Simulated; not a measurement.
# HfO2 (P2_1/c): the host for defect calculations, part 2 of 2

Aim: the runs on the perfect crystal HfO2 (P2_1/c) that a defect calculation needs first.

Plane-wave PAW DFT, r2SCAN; relaxation of the host's cell and atoms; PAW set soft_1 (the session's first sound run).

So far. Step 3 (Dielectric tensors of the host): The principal values of the electronic dielectric tensor are 4.68, 5.06 and 5.09. The principal values of the static dielectric tensor are 15.30, 19.46 and 21.76.

**5. Self-consistent run**

This step: plane-wave PAW DFT, r2SCAN; single point of the defect-free supercell, a test of its k-points; PAW set soft_1.

System of this step: HfO2 (P2_1/c). The cell holds 96 atoms: 32 Hf and 64 O. Cell: a = 10.229 Å, b = 10.363 Å, c = 10.593 Å, α = 90.0°, β = 99.5°, γ = 90.0°.

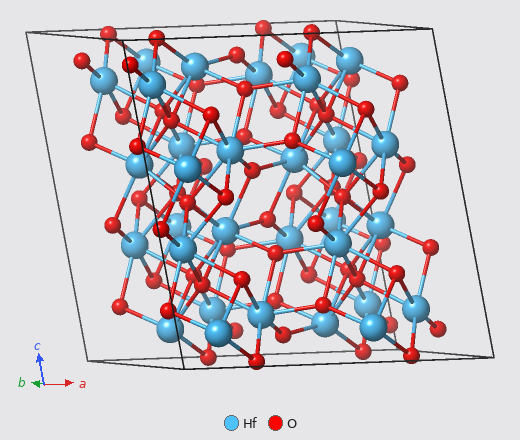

The cell of this step (hafnium blue, oxygen red).

pristine.sampling/input.yaml

```yaml
crystal:
  lattice:
    - [10.2294504898, 0.0, 0.0087819208]
    - [0.0, 10.3626286749, 0.0]
    - [-1.7504376039, 0.0, 10.4476751421]
  atoms:
    - { symbol: Hf, position: [0.1380886692, 0.2290864202, 0.3541307092] }
    - { symbol: Hf, position: [0.3619113308, 0.4790864202, 0.3958692908] }
    - { symbol: Hf, position: [0.3619113308, 0.2709135798, 0.1458692908] }
    - { symbol: Hf, position: [0.1380886692, 0.0209135798, 0.1041307092] }
    - { symbol: O, position: [0.2239984862, 0.3711857871, 0.4892109611] }
    - { symbol: O, position: [0.2760015138, 0.1211857871, 0.2607890389] }
    - { symbol: O, position: [0.2760015138, 0.1288142129, 0.0107890389] }
    - { symbol: O, position: [0.2239984862, 0.3788142129, 0.2392109611] }
    - { symbol: O, position: [0.0349713344, 0.1667376796, 0.1721316082] }
    - { symbol: O, position: [0.4650286656, 0.4167376796, 0.0778683918] }
    - { symbol: O, position: [0.4650286656, 0.3332623204, 0.3278683918] }
    - { symbol: O, position: [0.0349713344, 0.0832623204, 0.4221316082] }
    - { symbol: Hf, position: [0.1380886692, 0.2290864202, 0.8541307092] }
    - { symbol: Hf, position: [0.3619113308, 0.4790864202, 0.8958692908] }
    - { symbol: Hf, position: [0.3619113308, 0.2709135798, 0.6458692908] }
    - { symbol: Hf, position: [0.1380886692, 0.0209135798, 0.6041307092] }
    - { symbol: O, position: [0.2239984862, 0.3711857871, 0.9892109611] }
    - { symbol: O, position: [0.2760015138, 0.1211857871, 0.7607890389] }
    - { symbol: O, position: [0.2760015138, 0.1288142129, 0.5107890389] }
    - { symbol: O, position: [0.2239984862, 0.3788142129, 0.7392109611] }
    - { symbol: O, position: [0.0349713344, 0.1667376796, 0.6721316081] }
    - { symbol: O, position: [0.4650286656, 0.4167376796, 0.5778683919] }
    - { symbol: O, position: [0.4650286656, 0.3332623204, 0.8278683919] }
    - { symbol: O, position: [0.0349713344, 0.0832623204, 0.9221316082] }
    - { symbol: Hf, position: [0.1380886692, 0.7290864202, 0.3541307092] }
    - { symbol: Hf, position: [0.3619113308, 0.9790864202, 0.3958692908] }
    - { symbol: Hf, position: [0.3619113308, 0.7709135798, 0.1458692908] }
    - { symbol: Hf, position: [0.1380886692, 0.5209135798, 0.1041307092] }
    - { symbol: O, position: [0.2239984862, 0.8711857871, 0.4892109611] }
    - { symbol: O, position: [0.2760015138, 0.6211857871, 0.2607890389] }
[... 60 atom lines left out ...]
    - { symbol: O, position: [0.7760015138, 0.6288142129, 0.5107890389] }
    - { symbol: O, position: [0.7239984862, 0.8788142129, 0.7392109611] }
    - { symbol: O, position: [0.5349713344, 0.6667376796, 0.6721316081] }
    - { symbol: O, position: [0.9650286656, 0.9167376796, 0.5778683919] }
    - { symbol: O, position: [0.9650286656, 0.8332623204, 0.8278683919] }
    - { symbol: O, position: [0.5349713344, 0.5832623204, 0.9221316082] }
basis:
  ecutwfc: 500
  xc_grid: 2
hamiltonian:
  xc: r2scan
  pseudopotentials: { kind: paw, paw: { folder: soft_1 } }
kpoints:
  mp_grid: { grid: [1, 1, 1], shift: [0.25, 0.25, 0.25] }
scf:
  occupations: { method: fermi_dirac, width: 0.01 }
  max_iter: 80
```

Launch:

```sh
> dft run input.yaml --threads 32 --pin off --max-ram 56524MiB --backend cuda --events-out ev --progress --plain --runs-dir out --max-vram 78GiB
```

Numbers of over 12 decimals in the logs are rounded to 6 here.

The log of the run:

```text
[...]
GPU FFT provider: cuFFT
GPU libraries: cuBLAS 13.8.1, cuFFT 12.4.0, cuSOLVER 12.3.2
[...]
Crystal: 96 atoms, lattice volume = 1107.655 Å³
Basis set: ecut = 500 eV, 28081 PW (Γ), exchange–correlation on 150×160×160 points (8 copies of the dense FFT grid, shifted against one another)
Bands: 704, of which v1, the nominal top of the filled ones, is band 608 counted from 1 (607 counted from 0)
Symmetry: 16 space group operations
k-points: 1
[...]
GPU buffer pool allocated for 480000 grid points (all kernels)
GPU transforms: local potential: pruned to the plane-wave sphere, on 75×75×80; band sums: pruned to the plane-wave sphere, on 75×80×80
[...]
SCF iter   1: F=—  HF=-540078.416832 eV  |F-HF|=—  |Δ(HF+E_count)|=         —  Δρ=8.88e-2  dr2=6.76e1  dr2_τ=5.16e0  ethr=3.10e-3  ⟨swp⟩=6.0  Hψ=2116  notcnv=0  defer=70
[...]
SCF iter  11: F=-540069.086995 eV  HF=-540069.086995 eV  |F-HF|=3.78e-7  |Δ(HF+E_count)|=   6.38e-7  Δρ=4.08e-6  dr2=1.41e-7  dr2_τ=2.02e-8  ethr=8.22e-11  ⟨swp⟩=3.0  Hψ=1732  notcnv=0
SCF 1 converged in 11 iterations: F = -540069.086995 eV  dr2 = 1.41e-7
[...]
SCF converged after 11 iterations
Free energy (F): -540069.086995 eV
[...]
Internal energy: -540069.086995 eV  (E = F + TS)
E sigma→0 (E₀):  -540069.086995 eV
Fermi energy:    14.934947 eV
[...]
```

Run time: 1.6 s. Hardware: 1 × NVIDIA GB200 with 32 threads of Arm Neoverse V2, shared host; peak memory 1.4 GiB; 4.5 s of CPU time.

Numbers from this step:

| Item | Value |
| --- | --- |
| energy over dense mesh | -9.35e-5 eV/atom |

**6. Defect free supercell relaxed from its symmetric sites**

This cell, the one that will hold the defects, is built from the relaxed host. Its coarser k-points can move the atoms a little, so it is relaxed from the symmetric sites, as the reference for the test of stability.

This step: plane-wave PAW DFT, r2SCAN; relaxation of the defect-free supercell from its symmetric sites; PAW set soft_1.

pristine.symmetric/input.yaml, as its differences from pristine.sampling/input.yaml of step 5:

```diff
@@ -54 +54,12 @@
   max_iter: 80
+output:
+  forces: true
+relax:
+  f_tol: 0.01
+  max_steps: 60
+  escape_saddle: false
+checkpoint:
+  write: "../pristine.symmetric.run"
+  compress: false
+  write_wavefunctions: false
+  write_every: 100000
```

The log of the run:

```text
[...]
Crystal: 96 atoms, lattice volume = 1107.655 Å³
Basis set: ecut = 500 eV, 28081 PW (Γ), exchange–correlation on 150×160×160 points (8 copies of the dense FFT grid, shifted against one another)
Bands: 730, of which v1, the nominal top of the filled ones, is band 608 counted from 1 (607 counted from 0)
Symmetry: 16 space group operations
k-points: 1
[...]
SCF iter   1: F=—  HF=-540078.413704 eV  |F-HF|=—  |Δ(HF+E_count)|=         —  Δρ=8.88e-2  dr2=6.76e1  dr2_τ=5.17e0  ethr=3.10e-3  ⟨swp⟩=6.0  Hψ=2200  notcnv=0  defer=95
[...]
SCF iter   3: F=—  HF=-540070.292266 eV  |F-HF|=—  |Δ(HF+E_count)|=   5.22e-1  Δρ=2.26e-2  dr2=4.83e0  dr2_τ=5.25e-1  ethr=1.56e-3  ⟨swp⟩=2.0  Hψ=1104  notcnv=0  defer=89
automatic band count: iteration 3 solves 705 bands in place of 730: the levels show a gap, and the empty bands left out lie too high to hold charge; the band table lists the bands solved (type scf.n_extra_bands for more)
SCF iter   4: F=—  HF=-540068.931249 eV  |F-HF|=—  |Δ(HF+E_count)|=    1.36e0  Δρ=7.31e-3  dr2=4.28e-1  dr2_τ=2.94e-2  ethr=3.97e-4  ⟨swp⟩=3.0  Hψ=1240  notcnv=0  defer=89
[...]
SCF iter  10: F=-540069.086994 eV  HF=-540069.086994 eV  |F-HF|=2.58e-7  |Δ(HF+E_count)|=   4.38e-6  Δρ=1.11e-5  dr2=1.15e-6  dr2_τ=1.87e-7  ethr=2.06e-10  ⟨swp⟩=3.0  Hψ=2669  notcnv=0
SCF 1 converged in 10 iterations: F = -540069.086994 eV  dr2 = 1.15e-6
[...]
relax step   1: F+E_penalty+E_count = -540069.08699442 eV  Δ(F+E_penalty+E_count) = +0.000e0 eV  max|allowed force component| = 5.399e-3 eV/Å  Δτ_max = 0.0000 Å  (10 SCF iters, dr2 threshold 2.50e-6 eV, accepted)
[...]
iter 1 solved again at ethr=9.54e-11 eV; its pass at ethr=3.10e-3 eV (dr2=1.16e-6 eV) is discarded
SCF iter   1: F=—  HF=-540069.086994 eV  |F-HF|=—  |Δ(HF+E_count)|=         —  Δρ=1.11e-5  dr2=1.16e-6  dr2_τ=1.88e-7  ethr=9.54e-11  ⟨swp⟩=1.0  Hψ=1652  notcnv=0  defer=89
[...]
SCF 2 converged in 4 iterations: F = -540069.086995 eV  dr2 = 1.49e-8
relax step   2: F+E_penalty+E_count = -540069.08699476 eV  Δ(F+E_penalty+E_count) = -3.418e-7 eV  max|allowed force component| = 5.368e-3 eV/Å  Δτ_max = 0.0000 Å  (4 SCF iters, accepted)
[...]
SCF 3 converged in 2 iterations: F = -540069.086995 eV  dr2 = 8.28e-9
SCF converged after 2 iterations
[...]
- { symbol: O, position: [0.0349713344, 0.6667376796, 0.172132] }
    - { symbol: O, position: [0.465029, 0.9167376796, 0.077868] }
    - { symbol: O, position: [0.465029, 0.8332623204, 0.327868] }
    - { symbol: O, position: [0.0349713344, 0.5832623204, 0.422132] }
    - { symbol: Hf, position: [0.138089, 0.7290864202, 0.8541307092] }
    - { symbol: Hf, position: [0.361911, 0.979086, 0.895869] }
    - { symbol: Hf, position: [0.361911, 0.7709135798, 0.6458692908] }
    - { symbol: Hf, position: [0.1380886692, 0.520914, 0.604131] }
    - { symbol: O, position: [0.223998, 0.8711857871, 0.9892109611] }
    - { symbol: O, position: [0.276002, 0.6211857871, 0.7607890389] }
    - { symbol: O, position: [0.2760015138, 0.6288142129, 0.510789] }
    - { symbol: O, position: [0.2239984862, 0.878814, 0.7392109611] }
    - { symbol: O, position: [0.034971, 0.6667376796, 0.672132] }
    - { symbol: O, position: [0.465029, 0.9167376796, 0.577868] }
    - { symbol: O, position: [0.4650286656, 0.8332623204, 0.827868] }
    - { symbol: O, position: [0.0349713344, 0.5832623204, 0.922132] }
    - { symbol: Hf, position: [0.638089, 0.229086, 0.3541307092] }
    - { symbol: Hf, position: [0.861911, 0.4790864202, 0.395869] }
    - { symbol: Hf, position: [0.861911, 0.2709135798, 0.145869] }
    - { symbol: Hf, position: [0.638089, 0.0209135798, 0.104131] }
    - { symbol: O, position: [0.7239984862, 0.3711857871, 0.489211] }
    - { symbol: O, position: [0.776002, 0.1211857871, 0.260789] }
    - { symbol: O, position: [0.776002, 0.1288142129, 0.010789] }
    - { symbol: O, position: [0.7239984862, 0.3788142129, 0.239211] }
    - { symbol: O, position: [0.5349713344, 0.1667376796, 0.172132] }
    - { symbol: O, position: [0.965029, 0.4167376796, 0.077868] }
    - { symbol: O, position: [0.965029, 0.3332623204, 0.327868] }
    - { symbol: O, position: [0.5349713344, 0.083262, 0.422132] }
    - { symbol: Hf, position: [0.638089, 0.229086, 0.854131] }
    - { symbol: Hf, position: [0.861911, 0.4790864202, 0.8958692908] }
    - { symbol: Hf, position: [0.861911, 0.2709135798, 0.6458692908] }
    - { symbol: Hf, position: [0.6380886692, 0.0209135798, 0.6041307092] }
    - { symbol: O, position: [0.7239984862, 0.3711857871, 0.9892109611] }
    - { symbol: O, position: [0.7760015138, 0.1211857871, 0.760789] }
    - { symbol: O, position: [0.776002, 0.1288142129, 0.510789] }
    - { symbol: O, position: [0.7239984862, 0.3788142129, 0.7392109611] }
    - { symbol: O, position: [0.5349713344, 0.1667376796, 0.672132] }
    - { symbol: O, position: [0.965029, 0.4167376796, 0.577868] }
    - { symbol: O, position: [0.9650286656, 0.3332623204, 0.827868] }
    - { symbol: O, position: [0.5349713344, 0.083262, 0.922132] }
    - { symbol: Hf, position: [0.638089, 0.7290864202, 0.3541307092] }
    - { symbol: Hf, position: [0.861911, 0.979086, 0.395869] }
    - { symbol: Hf, position: [0.861911, 0.7709135798, 0.145869] }
    - { symbol: Hf, position: [0.638089, 0.520914, 0.104131] }
    - { symbol: O, position: [0.7239984862, 0.8711857871, 0.489211] }
    - { symbol: O, position: [0.776002, 0.6211857871, 0.260789] }
    - { symbol: O, position: [0.776002, 0.6288142129, 0.010789] }
    - { symbol: O, position: [0.7239984862, 0.878814, 0.239211] }
    - { symbol: O, position: [0.5349713344, 0.6667376796, 0.172132] }
    - { symbol: O, position: [0.965029, 0.9167376796, 0.077868] }
    - { symbol: O, position: [0.965029, 0.8332623204, 0.327868] }
    - { symbol: O, position: [0.5349713344, 0.5832623204, 0.422132] }
    - { symbol: Hf, position: [0.638089, 0.7290864202, 0.854131] }
    - { symbol: Hf, position: [0.861911, 0.979086, 0.8958692908] }
    - { symbol: Hf, position: [0.861911, 0.7709135798, 0.6458692908] }
    - { symbol: Hf, position: [0.6380886692, 0.520914, 0.6041307092] }
    - { symbol: O, position: [0.7239984862, 0.8711857871, 0.9892109611] }
    - { symbol: O, position: [0.7760015138, 0.6211857871, 0.760789] }
    - { symbol: O, position: [0.776002, 0.6288142129, 0.510789] }
    - { symbol: O, position: [0.7239984862, 0.878814, 0.7392109611] }
    - { symbol: O, position: [0.5349713344, 0.6667376796, 0.672132] }
    - { symbol: O, position: [0.965029, 0.9167376796, 0.577868] }
    - { symbol: O, position: [0.9650286656, 0.8332623204, 0.827868] }
    - { symbol: O, position: [0.5349713344, 0.5832623204, 0.922132] }
```

The job ended after 2.5 s (1 × NVIDIA GB200 with 32 threads; peak memory 1.5 GiB).

Hardly anything moved in the relaxation; the energy changed by under 0.2 meV an atom.

**7. Defect free supercell relaxed from displaced atoms**

This step: plane-wave PAW DFT, r2SCAN; relaxation of the defect-free supercell from random displacements, a test of the host's stability; PAW set soft_1.

pristine.rattled/input.yaml, as its differences from pristine.symmetric/input.yaml of step 6:

```diff
@@ -58,6 +58,6 @@
   f_tol: 0.01
-  max_steps: 60
-  escape_saddle: false
+  max_steps: 120
+  random_displacement: { amplitude: 0.08, seed: 9860 }
 checkpoint:
-  write: "../pristine.symmetric.run"
+  write: "../pristine.rattled.run"
   compress: false
```

The log of the run:

```text
[...]
Crystal: 96 atoms, lattice volume = 1107.655 Å³
Basis set: ecut = 500 eV, 28081 PW (Γ), exchange–correlation on 150×160×160 points (8 copies of the dense FFT grid, shifted against one another)
Bands: 730, of which v1, the nominal top of the filled ones, is band 608 counted from 1 (607 counted from 0)
Symmetry: 1 space group operations
k-points: 1
[...]
SCF iter   1: F=—  HF=-540073.880185 eV  |F-HF|=—  |Δ(HF+E_count)|=         —  Δρ=8.96e-2  dr2=7.02e1  dr2_τ=5.41e0  ethr=3.10e-3  ⟨swp⟩=6.0  Hψ=2164  notcnv=0  defer=102
[...]
SCF iter   3: F=—  HF=-540064.839605 eV  |F-HF|=—  |Δ(HF+E_count)|=   6.63e-1  Δρ=2.28e-2  dr2=4.97e0  dr2_τ=5.43e-1  ethr=1.61e-3  ⟨swp⟩=2.0  Hψ=1096  notcnv=0  defer=93
[...]
SCF 1 converged in 11 iterations: F = -540063.571770 eV  dr2 = 9.49e-7
[...]
relax step   1: F+E_penalty+E_count = -540063.57176981 eV  Δ(F+E_penalty+E_count) = +0.000e0 eV  max|allowed force component| = 3.476e0 eV/Å  Δτ_max = 0.0000 Å  (11 SCF iters, dr2 threshold 2.50e-6 eV, accepted)
[...]
relax step   2: F+E_penalty+E_count = -540067.36366877 eV  Δ(F+E_penalty+E_count) = -3.792e0 eV  max|allowed force component| = 1.827e0 eV/Å  Δτ_max = 0.1901 Å  (8 SCF iters, dr2 threshold 1.00e-4 eV, accepted)
relax step   3: F+E_penalty+E_count = -540069.08410118 eV  Δ(F+E_penalty+E_count) = -1.720e0 eV  max|allowed force component| = 5.074e-2 eV/Å  Δτ_max = 0.1332 Å  (7 SCF iters, dr2 threshold 1.00e-4 eV, accepted)
relax step   4: F+E_penalty+E_count = -540069.08410547 eV  Δ(F+E_penalty+E_count) = -4.287e-6 eV  max|allowed force component| = 5.116e-2 eV/Å  Δτ_max = 0.0000 Å  (5 SCF iters, accepted)
relax step   5: F+E_penalty+E_count = -540069.08704319 eV  Δ(F+E_penalty+E_count) = -2.938e-3 eV  max|allowed force component| = 5.261e-3 eV/Å  Δτ_max = 0.0116 Å  (7 SCF iters, dr2 threshold 1.64e-7 eV, accepted)
[...]
SCF 6 converged in 2 iterations: F = -540069.087043 eV  dr2 = 3.04e-8
relax step   6: F+E_penalty+E_count = -540069.08704323 eV  Δ(F+E_penalty+E_count) = -4.307e-8 eV  max|allowed force component| = 5.265e-3 eV/Å  Δτ_max = 0.0000 Å  (2 SCF iters, accepted)
[...]
SCF 7 converged in 2 iterations: F = -540069.087043 eV  dr2 = 1.44e-8
SCF converged after 2 iterations
[...]
- { symbol: Hf, position: [0.361704, 0.771120, 0.646123] }
    - { symbol: Hf, position: [0.137876, 0.521138, 0.604431] }
    - { symbol: O, position: [0.223779, 0.871369, 0.989508] }
    - { symbol: O, position: [0.275795, 0.621377, 0.761104] }
    - { symbol: O, position: [0.275785, 0.629031, 0.511061] }
    - { symbol: O, position: [0.223805, 0.879026, 0.739446] }
    - { symbol: O, position: [0.034743, 0.666970, 0.672370] }
    - { symbol: O, position: [0.464764, 0.917059, 0.578251] }
    - { symbol: O, position: [0.464835, 0.833411, 0.828217] }
    - { symbol: O, position: [0.034829, 0.583329, 0.922319] }
    - { symbol: Hf, position: [0.637859, 0.229241, 0.354440] }
    - { symbol: Hf, position: [0.861685, 0.479231, 0.396141] }
    - { symbol: Hf, position: [0.861699, 0.271146, 0.146123] }
    - { symbol: Hf, position: [0.637881, 0.021146, 0.104431] }
    - { symbol: O, position: [0.723796, 0.371342, 0.489503] }
    - { symbol: O, position: [0.775769, 0.121361, 0.261116] }
    - { symbol: O, position: [0.775769, 0.129064, 0.011071] }
    - { symbol: O, position: [0.723776, 0.378995, 0.239464] }
    - { symbol: O, position: [0.534728, 0.166966, 0.172359] }
    - { symbol: O, position: [0.964759, 0.417089, 0.078268] }
    - { symbol: O, position: [0.964814, 0.333385, 0.328218] }
    - { symbol: O, position: [0.534804, 0.083334, 0.422348] }
    - { symbol: Hf, position: [0.637859, 0.229257, 0.854441] }
    - { symbol: Hf, position: [0.861709, 0.479256, 0.896144] }
    - { symbol: Hf, position: [0.861686, 0.271137, 0.646127] }
    - { symbol: Hf, position: [0.637879, 0.021144, 0.604432] }
    - { symbol: O, position: [0.723799, 0.371356, 0.989501] }
    - { symbol: O, position: [0.775766, 0.121398, 0.761116] }
    - { symbol: O, position: [0.775784, 0.129040, 0.511070] }
    - { symbol: O, position: [0.723793, 0.379023, 0.739450] }
    - { symbol: O, position: [0.534726, 0.166959, 0.672387] }
    - { symbol: O, position: [0.964758, 0.417070, 0.578258] }
    - { symbol: O, position: [0.964838, 0.333419, 0.828208] }
    - { symbol: O, position: [0.534816, 0.083322, 0.922333] }
    - { symbol: Hf, position: [0.637854, 0.729235, 0.354437] }
    - { symbol: Hf, position: [0.861674, 0.979225, 0.396146] }
    - { symbol: Hf, position: [0.861689, 0.771141, 0.146133] }
    - { symbol: Hf, position: [0.637886, 0.521142, 0.104434] }
    - { symbol: O, position: [0.723785, 0.871344, 0.489504] }
    - { symbol: O, position: [0.775768, 0.621364, 0.261112] }
    - { symbol: O, position: [0.775801, 0.629043, 0.011080] }
    - { symbol: O, position: [0.723797, 0.879000, 0.239462] }
    - { symbol: O, position: [0.534724, 0.666956, 0.172376] }
    - { symbol: O, position: [0.964737, 0.917106, 0.078283] }
    - { symbol: O, position: [0.964822, 0.833390, 0.328239] }
    - { symbol: O, position: [0.534800, 0.583327, 0.422329] }
    - { symbol: Hf, position: [0.637879, 0.729238, 0.854452] }
    - { symbol: Hf, position: [0.861676, 0.979250, 0.896149] }
    - { symbol: Hf, position: [0.861708, 0.771142, 0.646142] }
    - { symbol: Hf, position: [0.637882, 0.521144, 0.604429] }
    - { symbol: O, position: [0.723782, 0.871341, 0.989511] }
    - { symbol: O, position: [0.775797, 0.621389, 0.761129] }
    - { symbol: O, position: [0.775784, 0.629060, 0.511072] }
    - { symbol: O, position: [0.723808, 0.879034, 0.739472] }
    - { symbol: O, position: [0.534760, 0.666967, 0.672377] }
    - { symbol: O, position: [0.964755, 0.917078, 0.578261] }
    - { symbol: O, position: [0.964858, 0.833439, 0.828231] }
    - { symbol: O, position: [0.534821, 0.583332, 0.922348] }
```

The job ended after 6.3 s (1 × NVIDIA GB200 with 32 threads; peak memory 1.5 GiB).

Relaxation path:

```tsv
step	energy less that of the first step (eV)	largest force component (eV/Å)
1	0.0000	3.4756
2	-3.7919	1.8268
3	-5.5123	0.0507
4	-5.5123	0.0512
5	-5.5153	0.0053
6	-5.5153	0.0053
```

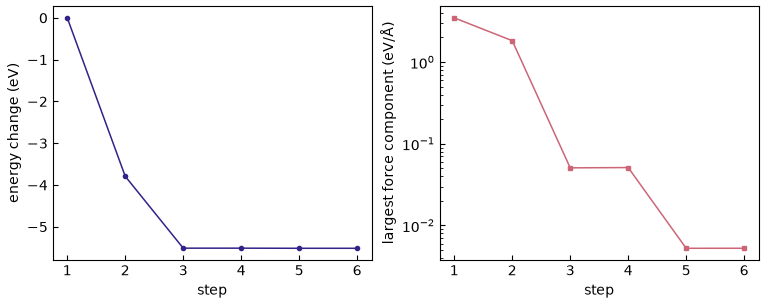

Energy and largest force along the relaxation.

The relaxation ends 57 meV an atom lower than the displaced start, with a largest force component of 0.0053 eV/Å.

**8. Summary of results**

```
primitive cell vectors, lengths                                      : 5.115, 5.181, 5.297 Å
electronic dielectric constant                                       : principal values (4.68, 5.06, 5.09)
static dielectric constant                                           : principal values (15.30, 19.46, 21.76)
gap on the k-mesh of the response run (PBEsol)                       : 4.04 eV
supercell relaxed in its symmetry less the displaced and relaxed one : 0.000 eV
energy an atom at one point at (¼, ¼, ¼) less that on the dense mesh : 0.000 eV
```

In words: Step 7: The energy fell by 5.515 eV from the randomly displaced start; the atoms end within 0.005 Å of the sites as typed, once the mean shift is taken out. The displaced cell ends within 0.01 eV of the symmetric one relaxed in its symmetry, so no lower structure shows in this supercell. The k-mesh can miss the band edges, so this gap is an upper bound at this level. All at zero temperature.

[Logs are printed without paths, hosts, clocks, repeated set-up lines and the standing remarks that a program may print on its own settings, such as how far it seeks lower states.]

[Hosts, paths, dates, database ids (printed as entryN), source tags and the programs' standing remarks are cut or masked in the printed files.]

[Runs of the host that timed out are not shown.]

[For some hosts the program warned that the k-mesh of the response run may be too coarse for force constants and the static dielectric constant; such warnings are not always shown.]
